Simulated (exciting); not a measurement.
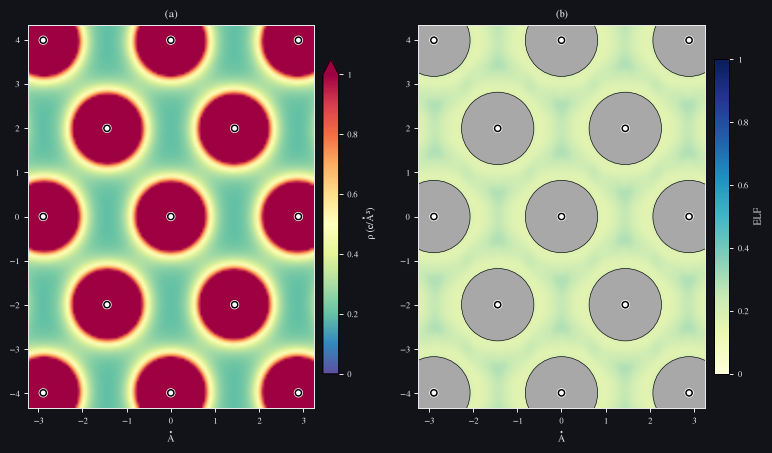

The picture shows: Cu. (a) total electron density; (b) ELF on the (011) plane of the conventional cell. Circles mark the nuclei in the plane (Cu). Grey discs cover the atomic cores in the ELF map.

Space group I4/mmm; a structure from a database of computed crystals, not necessarily the ambient phase.

Computed with exciting, Kohn-Sham DFT of a periodic cell, PBE, all-electron LAPW+lo, shipped species files.

Input file:

```
<input>
  <title>Cu</title>
  <structure speciespath="./" tshift="false">
    <crystal scale="1">
      <basevect>-2.726484229240 2.726484229240 2.600417065678</basevect>
      <basevect>2.726484229240 -2.726484229240 2.600417065678</basevect>
      <basevect>2.726484229240 2.726484229240 -2.600417065678</basevect>
    </crystal>
    <species speciesfile="Cu.xml" rmt="2">
      <atom coord="0.000000000000 0.000000000000 0.000000000000"/>
    </species>
  </structure>
  <groundstate do="fromscratch" ngridk="13 13 13" rgkmax="9" gmaxvr="14" lmaxapw="10" lmaxmat="10" lmaxvr="8" xctype="GGA_PBE" stype="Gaussian" swidth="0.00073499" nempty="12" ValenceRelativity="iora*" epsengy="1e-05" epspot="1e-05" maxscl="60" tforce="true" outputlevel="high"/>
  <properties>
    <chargedensityplot>
      <plot3d>
        <box grid="13 13 13">
          <origin coord="0 0 0"/>
          <point coord="1 0 0"/>
          <point coord="0 1 0"/>
          <point coord="0 0 1"/>
        </box>
      </plot3d>
    </chargedensityplot>
    <elfplot>
      <plot3d>
        <box grid="13 13 13">
          <origin coord="0 0 0"/>
          <point coord="1 0 0"/>
          <point coord="0 1 0"/>
          <point coord="0 0 1"/>
        </box>
      </plot3d>
    </elfplot>
    <exccplot>
      <plot3d>
        <box grid="13 13 13">
          <origin coord="0 0 0"/>
          <point coord="1 0 0"/>
          <point coord="0 1 0"/>
          <point coord="0 0 1"/>
        </box>
      </plot3d>
    </exccplot>
  </properties>
</input>
```

Run with:

```sh
OMP_NUM_THREADS=1 exciting_smp
```

Below, planes, directions and counts refer to the conventional cell (a = 2.89 Å, b = 2.89 Å, c = 2.75 Å, α = 90.00°, β = 90.00°, γ = 90.00°).

What does the map show?

Answer.
- Atoms in the plane: Cu.
- Cu–Cu (2.46 Å): the density is about 0.31 e/Å³ at the midpoint; the ELF is about 0.25 at the midpoint (no localised pair shows between them).
- Between the atoms the lowest density in this plane is 0.2 e/Å³.

The PBE single point behind this took 81 s (wall time) on one thread of Arm Neoverse V1. The host was shared with other jobs.
